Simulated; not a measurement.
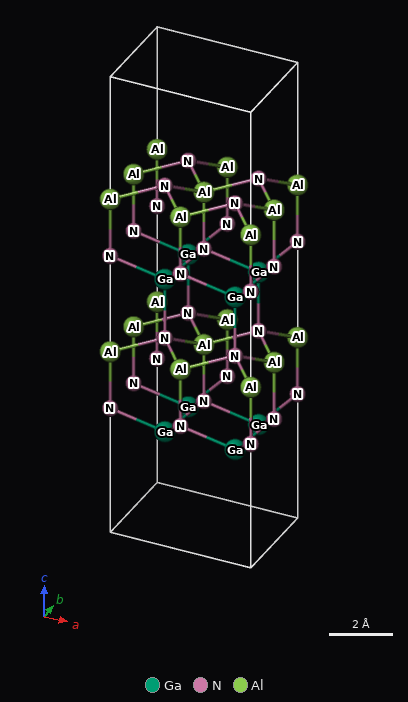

**Figure 1.** The structure as given in the input (ball-and-stick view of the 2 × 2 repeat of the cell, with the vacuum cut short, seen slightly off an axis). An atom can appear more than once, as a periodic image.

Run report: AlGaN2, geometry relaxation (part 1 of 3)

The run: geometry relaxation of AlGaN2 (slab, 8 atoms in the cell). Method and program: DFT r2SCAN, scalar-relativistic, plane waves, PAW, no spin polarisation.

The structure derives from a Materials Project entry. The input holds or restrains some coordinates. Forces given for the steps count only the free coordinates. It belongs to a series of runs on one base structure; here: clean slab, lower half held.

What the program printed:
```
Engine: dft, x86_64-unknown-linux-gnu
Pseudopotentials: kind: paw
Pseudopotential: Ga, paw, valence charge 13, recommended cutoff 500 eV (meta_gga), Ga.paw
Pseudopotential: N, paw, valence charge 5, recommended cutoff 500 eV (meta_gga), N.paw
Pseudopotential: Al, paw, valence charge 3, recommended cutoff 500 eV (meta_gga), Al.paw
Functional definition: r2SCAN
  parameter k0 = 0.174
  parameter k1 = 0.065
  parameter a1 = 4.9479
  exchange = r2scan_x(k0 = k0, k1 = k1, a1 = a1)
  correlation = r2scan_c
Crystal: 8 atoms, lattice volume = 215.848 Å³
Basis set: ecut = 500 eV, 5443 PW (Γ), exchange–correlation on 96×96×768 points (64 copies of the dense FFT grid, shifted against one another)
Bands: 34, of which v1, the nominal top of the filled ones, is band 26 counted from 1 (25 counted from 0)
Symmetry: 6 space group operations
Space group: P3m1 (ITA 156), of the structure as read, at distance tolerance 6.0e-5 Å
k-points: 12 of 81 (time reversal used)
Non-local potential: Ga, projectors of the file, l = 0: 2, l = 1: 2, l = 2: 3, l = 3: 1
Non-local potential: N, projectors of the file, l = 0: 2, l = 1: 2, l = 2: 1
Non-local potential: Al, projectors of the file, l = 0: 2, l = 1: 2, l = 2: 1
PAW form: soft (Blöchl's): semilocal exchange-correlation on the pseudo side does not see the compensation charge
PAW frozen core: Ga, regenerated for the run's functional (the file was generated under x = pbe(κ = 0.804, μ = 0.2195149727645171), c = pbe(β = 0.06672455060314922))
PAW frozen core: N, regenerated for the run's functional (the file was generated under x = pbe(κ = 0.804, μ = 0.2195149727645171), c = pbe(β = 0.06672455060314922))
PAW frozen core: Al, regenerated for the run's functional (the file was generated under x = pbe(κ = 0.804, μ = 0.2195149727645171), c = pbe(β = 0.06672455060314922))
PAW one-centre angular grid: Ga, 590 points (default); XC on 160 Gauss nodes
PAW one-centre angular grid: N, 302 points (default); XC on 160 Gauss nodes
PAW one-centre angular grid: Al, 302 points (default); XC on 160 Gauss nodes
Initial density: superposition of atomic densities (neutral atoms: chi_scale 0, normalization atom), corrected by the library's trained network
Initial wavefunctions: pseudopotential atomic-orbital guess
Functional: x = r2scan, c = r2scan; τ floored in thin density (d = 2e-4 eV/Å³)
SCF iter   1: F=—  HF=-10205.641006 eV  |F-HF|=—  |Δ(HF+E_count)|=         —  Δρ=1.42e-2  dr2=6.44e0  dr2_τ=5.22e-1  ethr=1.77e-3  p=-0.160 e·Å  D=-1.34e-1 V/Å  ΔV_dip=3.38 eV  dr2_dipole=3.85e0  V_vac-E_F(+/−)=7.42/4.04 eV  ⟨swp⟩=8.3  Hψ=2138  notcnv=0  defer=12
efield: sawtooth ramp at fractional position 0.9800 (placed from the atoms, in the widest stretch of the axis that holds none; the zero of the levels goes with the place), width 0.0400; the density the first Hamiltonian is built on has a dipole p = -0.160 e·Å; the dipole correction subtracts the counter field D = -1.34e-1 V/Å, which shifts the + side's vacuum level by +3.38 eV against the − side's; the planar-averaged density in the ramp window peaks in size at 1.7e-5 e/Å³
preconditioner: auto → LDOS  [metal: Δε(μ)=0.035 eV  Ē_g=15.545 eV  σ=0.050 eV  W_gap=0.37  n_scr=16 (ndim 8)  ℏωp=18.2 eV  f_vac=0.537  D(μ)=5.67/eV (n_scr^D=16)  β→1.0]
SCF iter   2: F=—  HF=-10205.756152 eV  |F-HF|=—  |Δ(HF+E_count)|=   1.15e-1  Δρ=7.64e-3  dr2=6.05e-1  dr2_τ=5.24e-2  ethr=1.77e-3  p=-0.160 e·Å  D=-1.34e-1 V/Å  ΔV_dip=3.39 eV  dr2_dipole=2.99e-1  V_vac-E_F(+/−)=7.49/4.11 eV  ⟨swp⟩=2.2  Hψ=823  notcnv=0  defer=33
SCF iter   3: F=—  HF=-10205.757999 eV  |F-HF|=—  |Δ(HF+E_count)|=   1.85e-3  Δρ=5.23e-3  dr2=7.39e-1  dr2_τ=3.03e-3  ethr=1.16e-3  p=-0.156 e·Å  D=-1.31e-1 V/Å  ΔV_dip=3.31 eV  dr2_dipole=4.54e-1  V_vac-E_F(+/−)=7.56/4.26 eV  ⟨swp⟩=2.5  Hψ=728  notcnv=0  defer=33
SCF iter   4: F=—  HF=-10205.745256 eV  |F-HF|=—  |Δ(HF+E_count)|=   1.27e-2  Δρ=2.20e-3  dr2=1.21e-1  dr2_τ=1.20e-4  ethr=1.16e-3  p=-0.156 e·Å  D=-1.31e-1 V/Å  ΔV_dip=3.29 eV  dr2_dipole=7.36e-2  V_vac-E_F(+/−)=7.60/4.31 eV  ⟨swp⟩=2.0  Hψ=410  notcnv=0  defer=33
SCF iter   5: F=—  HF=-10205.745640 eV  |F-HF|=—  |Δ(HF+E_count)|=   3.84e-4  Δρ=1.44e-3  dr2=3.32e-2  dr2_τ=3.36e-4  ethr=2.32e-4  p=-0.155 e·Å  D=-1.30e-1 V/Å  ΔV_dip=3.27 eV  dr2_dipole=1.56e-2  V_vac-E_F(+/−)=7.63/4.36 eV  ⟨swp⟩=2.3  Hψ=433  notcnv=0  defer=33
SCF iter   6: F=—  HF=-10205.745395 eV  |F-HF|=—  |Δ(HF+E_count)|=   2.44e-4  Δρ=6.67e-4  dr2=3.07e-3  dr2_τ=6.99e-5  ethr=6.39e-5  p=-0.154 e·Å  D=-1.29e-1 V/Å  ΔV_dip=3.26 eV  dr2_dipole=9.57e-4  V_vac-E_F(+/−)=7.64/4.38 eV  ⟨swp⟩=2.0  Hψ=521  notcnv=0  defer=32
SCF iter   7: F=—  HF=-10205.745127 eV  |F-HF|=—  |Δ(HF+E_count)|=   2.68e-4  Δρ=3.92e-4  dr2=4.36e-3  dr2_τ=8.64e-6  ethr=5.90e-6  p=-0.154 e·Å  D=-1.29e-1 V/Å  ΔV_dip=3.26 eV  dr2_dipole=2.56e-3  V_vac-E_F(+/−)=7.65/4.40 eV  ⟨swp⟩=1.9  Hψ=622  notcnv=0  defer=33
SCF iter   8: F=—  HF=-10205.745129 eV  |F-HF|=—  |Δ(HF+E_count)|=   1.74e-6  Δρ=2.20e-4  dr2=1.21e-3  dr2_τ=1.01e-6  ethr=5.90e-6  p=-0.154 e·Å  D=-1.29e-1 V/Å  ΔV_dip=3.26 eV  dr2_dipole=6.35e-4  V_vac-E_F(+/−)=7.66/4.40 eV  ⟨swp⟩=1.8  Hψ=423  notcnv=0  defer=31
SCF iter   9: F=—  HF=-10205.745117 eV  |F-HF|=—  |Δ(HF+E_count)|=   1.14e-5  Δρ=1.30e-4  dr2=9.05e-4  dr2_τ=1.78e-6  ethr=2.32e-6  p=-0.154 e·Å  D=-1.29e-1 V/Å  ΔV_dip=3.26 eV  dr2_dipole=5.35e-4  V_vac-E_F(+/−)=7.66/4.40 eV  ⟨swp⟩=1.6  Hψ=422  notcnv=0  defer=31
SCF iter  10: F=—  HF=-10205.745108 eV  |F-HF|=—  |Δ(HF+E_count)|=   9.30e-6  Δρ=6.64e-5  dr2=3.28e-5  dr2_τ=1.70e-7  ethr=1.74e-6  p=-0.155 e·Å  D=-1.30e-1 V/Å  ΔV_dip=3.27 eV  dr2_dipole=4.63e-7  V_vac-E_F(+/−)=7.66/4.39 eV  ⟨swp⟩=1.6  Hψ=410  notcnv=0  defer=31
SCF iter  11: F=—  HF=-10205.745113 eV  |F-HF|=—  |Δ(HF+E_count)|=   4.51e-6  Δρ=6.63e-5  dr2=4.81e-5  dr2_τ=1.72e-7  ethr=4.33e-8  p=-0.155 e·Å  D=-1.30e-1 V/Å  ΔV_dip=3.28 eV  dr2_dipole=2.59e-5  V_vac-E_F(+/−)=7.66/4.39 eV  ⟨swp⟩=16.8  Hψ=2333  notcnv=0
SCF iter  12: F=-10205.745087 eV  HF=-10205.745113 eV  |F-HF|=2.56e-5  |Δ(HF+E_count)|=   3.77e-8  Δρ=3.25e-5  dr2=2.00e-5  dr2_τ=1.58e-7  ethr=4.33e-8  p=-0.155 e·Å  D=-1.30e-1 V/Å  ΔV_dip=3.28 eV  dr2_dipole=7.70e-6  V_vac-E_F(+/−)=7.66/4.39 eV  ⟨swp⟩=7.1  Hψ=1837  notcnv=0
SCF 1 converged in 12 iterations: F = -10205.745087 eV  dr2 = 2.00e-5
  greatest PAW one-centre occupation: 0.995 electrons in one spin orbital (limit 2), on the Ga atom at site 4 (counted from 0), in its partial waves of l = 2
relax step   1: F+E_penalty+E_count = -10205.74508695 eV  Δ(F+E_penalty+E_count) = +0.000e0 eV  max|allowed force component| = 2.680e0 eV/Å  Δτ_max = 0.0000 Å  (12 SCF iters, dr2 threshold 2.25e-5 eV, accepted)
Initial density: handed on by an earlier stage of this run
Initial wavefunctions: those handed on with the density
iter 1 solved again at ethr=2.61e-3 eV; its pass at ethr=3.10e-3 eV (dr2=1.36e0 eV) is discarded
SCF iter   1: F=—  HF=-10206.012472 eV  |F-HF|=—  |Δ(HF+E_count)|=         —  Δρ=1.28e-2  dr2=9.77e-1  dr2_τ=4.64e-1  ethr=2.61e-3  p=-0.155 e·Å  D=-1.30e-1 V/Å  ΔV_dip=3.28 eV  dr2_dipole=5.01e-1  V_vac-E_F(+/−)=7.62/4.35 eV  ⟨swp⟩=1.1  Hψ=1544  notcnv=0  defer=14
efield: sawtooth ramp at fractional position 0.9800 (handed on by an earlier solve), width 0.0400; the density the first Hamiltonian is built on has a dipole p = -0.155 e·Å; the dipole correction subtracts the counter field D = -1.30e-1 V/Å, which shifts the + side's vacuum level by +3.28 eV against the − side's; the planar-averaged density in the ramp window peaks in size at 1.3e-6 e/Å³
preconditioner: auto → LDOS  [metal: Δε(μ)=0.018 eV  Ē_g=15.534 eV  σ=0.050 eV  W_gap=0.19  n_scr=16 (ndim 8)  ℏωp=18.2 eV  f_vac=0.539  D(μ)=9.35/eV (n_scr^D=100)  β→1.0]
SCF iter   2: F=—  HF=-10206.019607 eV  |F-HF|=—  |Δ(HF+E_count)|=   7.13e-3  Δρ=7.51e-3  dr2=7.25e-1  dr2_τ=8.45e-3  ethr=1.88e-3  p=-0.136 e·Å  D=-1.14e-1 V/Å  ΔV_dip=2.87 eV  dr2_dipole=3.82e-1  V_vac-E_F(+/−)=7.35/4.47 eV  ⟨swp⟩=2.2  Hψ=617  notcnv=0  defer=15
SCF iter   3: F=—  HF=-10206.040650 eV  |F-HF|=—  |Δ(HF+E_count)|=   2.10e-2  Δρ=1.20e-2  dr2=3.75e0  dr2_τ=1.63e-2  ethr=1.39e-3  p=-0.156 e·Å  D=-1.31e-1 V/Å  ΔV_dip=3.30 eV  dr2_dipole=2.33e0  V_vac-E_F(+/−)=7.42/4.12 eV  ⟨swp⟩=2.0  Hψ=522  notcnv=0  defer=22  recentre
SCF iter   4: F=—  HF=-10206.011777 eV  |F-HF|=—  |Δ(HF+E_count)|=   2.89e-2  Δρ=3.25e-3  dr2=4.41e-1  dr2_τ=3.05e-3  ethr=1.39e-3  p=-0.141 e·Å  D=-1.18e-1 V/Å  ΔV_dip=2.98 eV  dr2_dipole=2.22e-1  V_vac-E_F(+/−)=7.39/4.41 eV  ⟨swp⟩=1.8  Hψ=453  notcnv=0  defer=26
SCF iter   5: F=—  HF=-10206.017839 eV  |F-HF|=—  |Δ(HF+E_count)|=   6.06e-3  Δρ=7.38e-3  dr2=1.29e0  dr2_τ=5.27e-3  ethr=8.49e-4  p=-0.142 e·Å  D=-1.19e-1 V/Å  ΔV_dip=3.00 eV  dr2_dipole=7.93e-1  V_vac-E_F(+/−)=7.23/4.23 eV  ⟨swp⟩=1.9  Hψ=478  notcnv=0  defer=26  recentre
SCF iter   6: F=—  HF=-10206.010196 eV  |F-HF|=—  |Δ(HF+E_count)|=   7.64e-3  Δρ=2.34e-3  dr2=4.41e-2  dr2_τ=3.65e-4  ethr=8.49e-4  p=-0.134 e·Å  D=-1.12e-1 V/Å  ΔV_dip=2.83 eV  dr2_dipole=1.99e-2  V_vac-E_F(+/−)=7.16/4.33 eV  ⟨swp⟩=1.6  Hψ=414  notcnv=0  defer=26
SCF iter   7: F=—  HF=-10206.010026 eV  |F-HF|=—  |Δ(HF+E_count)|=   1.70e-4  Δρ=1.63e-3  dr2=1.49e-2  dr2_τ=1.15e-4  ethr=8.48e-5  p=-0.129 e·Å  D=-1.08e-1 V/Å  ΔV_dip=2.73 eV  dr2_dipole=3.87e-3  V_vac-E_F(+/−)=7.06/4.33 eV  ⟨swp⟩=1.8  Hψ=474  notcnv=0  defer=26
SCF iter   8: F=—  HF=-10206.010469 eV  |F-HF|=—  |Δ(HF+E_count)|=   4.43e-4  Δρ=2.71e-3  dr2=1.58e-1  dr2_τ=5.06e-4  ethr=2.87e-5  p=-0.128 e·Å  D=-1.07e-1 V/Å  ΔV_dip=2.71 eV  dr2_dipole=9.12e-2  V_vac-E_F(+/−)=7.02/4.31 eV  ⟨swp⟩=2.4  Hψ=548  notcnv=0  defer=26  recentre
SCF iter   9: F=—  HF=-10206.009682 eV  |F-HF|=—  |Δ(HF+E_count)|=   7.88e-4  Δρ=1.03e-3  dr2=1.69e-2  dr2_τ=6.19e-5  ethr=2.87e-5  p=-0.128 e·Å  D=-1.07e-1 V/Å  ΔV_dip=2.71 eV  dr2_dipole=8.99e-3  V_vac-E_F(+/−)=7.03/4.32 eV  ⟨swp⟩=1.9  Hψ=425  notcnv=0  defer=26
SCF iter  10: F=—  HF=-10206.009693 eV  |F-HF|=—  |Δ(HF+E_count)|=   1.10e-5  Δρ=5.99e-4  dr2=1.28e-2  dr2_τ=5.16e-5  ethr=2.87e-5  p=-0.128 e·Å  D=-1.07e-1 V/Å  ΔV_dip=2.71 eV  dr2_dipole=7.92e-3  V_vac-E_F(+/−)=7.04/4.33 eV  ⟨swp⟩=1.8  Hψ=417  notcnv=0  defer=26
SCF iter  11: F=—  HF=-10206.009661 eV  |F-HF|=—  |Δ(HF+E_count)|=   3.22e-5  Δρ=2.40e-4  dr2=1.68e-3  dr2_τ=1.28e-6  ethr=2.47e-5  p=-0.129 e·Å  D=-1.08e-1 V/Å  ΔV_dip=2.73 eV  dr2_dipole=1.04e-3  V_vac-E_F(+/−)=7.05/4.32 eV  ⟨swp⟩=1.6  Hψ=404  notcnv=0  defer=26
SCF iter  12: F=-10206.009624 eV  HF=-10206.009662 eV  |F-HF|=3.84e-5  |Δ(HF+E_count)|=   1.71e-6  Δρ=5.99e-5  dr2=3.06e-5  dr2_τ=4.25e-7  ethr=1.92e-7  p=-0.130 e·Å  D=-1.09e-1 V/Å  ΔV_dip=2.74 eV  dr2_dipole=1.74e-5  V_vac-E_F(+/−)=7.06/4.32 eV  ⟨swp⟩=15.2  Hψ=2308  notcnv=0
SCF 2 converged in 12 iterations: F = -10206.009624 eV  dr2 = 3.06e-5
relax step   2: F+E_penalty+E_count = -10206.00962392 eV  Δ(F+E_penalty+E_count) = -2.645e-1 eV  max|allowed force component| = 1.345e0 eV/Å  Δτ_max = 0.1539 Å  (12 SCF iters, dr2 threshold 1.00e-4 eV, accepted)
iter 1 solved again at ethr=2.23e-4 eV; its pass at ethr=3.10e-3 eV (dr2=1.16e-1 eV) is discarded
SCF iter   1: F=—  HF=-10206.083025 eV  |F-HF|=—  |Δ(HF+E_count)|=         —  Δρ=5.86e-3  dr2=1.40e-1  dr2_τ=1.12e-1  ethr=2.23e-4  p=-0.130 e·Å  D=-1.09e-1 V/Å  ΔV_dip=2.74 eV  dr2_dipole=2.11e-3  V_vac-E_F(+/−)=7.09/4.35 eV  ⟨swp⟩=1.9  Hψ=1452  notcnv=0  defer=27
efield: sawtooth ramp at fractional position 0.9800 (handed on by an earlier solve), width 0.0400; the density the first Hamiltonian is built on has a dipole p = -0.130 e·Å; the dipole correction subtracts the counter field D = -1.09e-1 V/Å, which shifts the + side's vacuum level by +2.74 eV against the − side's; the planar-averaged density in the ramp window peaks in size at 2.9e-6 e/Å³
eigensolver tolerance schedule calibrated: the retry pair's looser diagonalisation under-reported the residual by θ = 0.17 (0.15/decade); ethr = c·dr2/N_el runs at the constant in force after the calibration composes with the one it found (an armed cap, an earlier calibration), c = 4.6e-2
preconditioner: auto → LDOS  [insulator: Δε(μ)=0.066 eV  Ē_g=15.470 eV  σ=0.050 eV  W_gap=0.63  n_scr=16 (ndim 8)  ℏωp=18.2 eV  f_vac=0.538  D(μ)=6.98/eV (n_scr^D=48)  ε∞_Penn≈2.4  β→1.0]
SCF iter   2: F=—  HF=-10206.089597 eV  |F-HF|=—  |Δ(HF+E_count)|=   6.57e-3  Δρ=3.09e-3  dr2=8.86e-2  dr2_τ=1.10e-3  ethr=1.24e-4  p=-0.121 e·Å  D=-1.02e-1 V/Å  ΔV_dip=2.56 eV  dr2_dipole=3.70e-2  V_vac-E_F(+/−)=6.90/4.34 eV  ⟨swp⟩=3.2  Hψ=747  notcnv=0  defer=27
SCF iter   3: F=—  HF=-10206.089960 eV  |F-HF|=—  |Δ(HF+E_count)|=   3.63e-4  Δρ=6.83e-4  dr2=1.23e-2  dr2_τ=2.65e-4  ethr=7.87e-5  p=-0.123 e·Å  D=-1.03e-1 V/Å  ΔV_dip=2.60 eV  dr2_dipole=5.48e-3  V_vac-E_F(+/−)=6.88/4.28 eV  ⟨swp⟩=2.2  Hψ=618  notcnv=0  defer=27
SCF iter   4: F=—  HF=-10206.090970 eV  |F-HF|=—  |Δ(HF+E_count)|=   1.01e-3  Δρ=7.73e-4  dr2=1.08e-2  dr2_τ=9.04e-5  ethr=1.10e-5  p=-0.119 e·Å  D=-9.99e-2 V/Å  ΔV_dip=2.52 eV  dr2_dipole=1.97e-3  V_vac-E_F(+/−)=6.80/4.28 eV  ⟨swp⟩=2.6  Hψ=522  notcnv=0  defer=27
SCF iter   5: F=—  HF=-10206.090615 eV  |F-HF|=—  |Δ(HF+E_count)|=   3.55e-4  Δρ=5.64e-4  dr2=9.00e-3  dr2_τ=8.38e-5  ethr=9.58e-6  p=-0.117 e·Å  D=-9.79e-2 V/Å  ΔV_dip=2.47 eV  dr2_dipole=5.14e-3  V_vac-E_F(+/−)=6.72/4.25 eV  ⟨swp⟩=2.0  Hψ=499  notcnv=0  defer=27
SCF iter   6: F=—  HF=-10206.090488 eV  |F-HF|=—  |Δ(HF+E_count)|=   1.27e-4  Δρ=5.01e-4  dr2=8.23e-3  dr2_τ=6.34e-6  ethr=8.00e-6  p=-0.115 e·Å  D=-9.67e-2 V/Å  ΔV_dip=2.44 eV  dr2_dipole=5.00e-3  V_vac-E_F(+/−)=6.69/4.25 eV  ⟨swp⟩=1.9  Hψ=433  notcnv=0  defer=27
SCF iter   7: F=—  HF=-10206.090450 eV  |F-HF|=—  |Δ(HF+E_count)|=   3.78e-5  Δρ=3.13e-4  dr2=2.30e-3  dr2_τ=2.77e-6  ethr=7.31e-6  p=-0.113 e·Å  D=-9.48e-2 V/Å  ΔV_dip=2.39 eV  dr2_dipole=1.29e-3  V_vac-E_F(+/−)=6.64/4.24 eV  ⟨swp⟩=1.8  Hψ=449  notcnv=0  defer=27
SCF iter   8: F=—  HF=-10206.090429 eV  |F-HF|=—  |Δ(HF+E_count)|=   2.06e-5  Δρ=1.68e-4  dr2=1.85e-4  dr2_τ=6.50e-7  ethr=2.04e-6  p=-0.112 e·Å  D=-9.39e-2 V/Å  ΔV_dip=2.37 eV  dr2_dipole=4.67e-5  V_vac-E_F(+/−)=6.61/4.24 eV  ⟨swp⟩=1.9  Hψ=499  notcnv=0  defer=25
SCF iter   9: F=-10206.090354 eV  HF=-10206.090427 eV  |F-HF|=7.29e-5  |Δ(HF+E_count)|=   2.38e-6  Δρ=8.01e-5  dr2=6.40e-5  dr2_τ=3.98e-7  ethr=8.88e-8  p=-0.112 e·Å  D=-9.40e-2 V/Å  ΔV_dip=2.37 eV  dr2_dipole=2.34e-5  V_vac-E_F(+/−)=6.61/4.24 eV  ⟨swp⟩=15.2  Hψ=2326  notcnv=0
SCF 3 converged in 9 iterations: F = -10206.090354 eV  dr2 = 6.40e-5
relax step   3: F+E_penalty+E_count = -10206.09035412 eV  Δ(F+E_penalty+E_count) = -8.073e-2 eV  max|allowed force component| = 2.558e-1 eV/Å  Δτ_max = 0.0688 Å  (9 SCF iters, dr2 threshold 1.00e-4 eV, accepted)
```

Time and hardware: a run of the r2SCAN relaxation behind this (8 atoms in its input) took 3.5 min (wall time) on 2 threads of AMD EPYC (Zen 3), with a peak memory of 0.9 GiB. The command was `dft run input.yaml --threads 2 --pin off --max-ram 5120MiB --backend cpu --events-out ev --progress --plain --runs-dir out`. The host was shared, and the program was a development build.
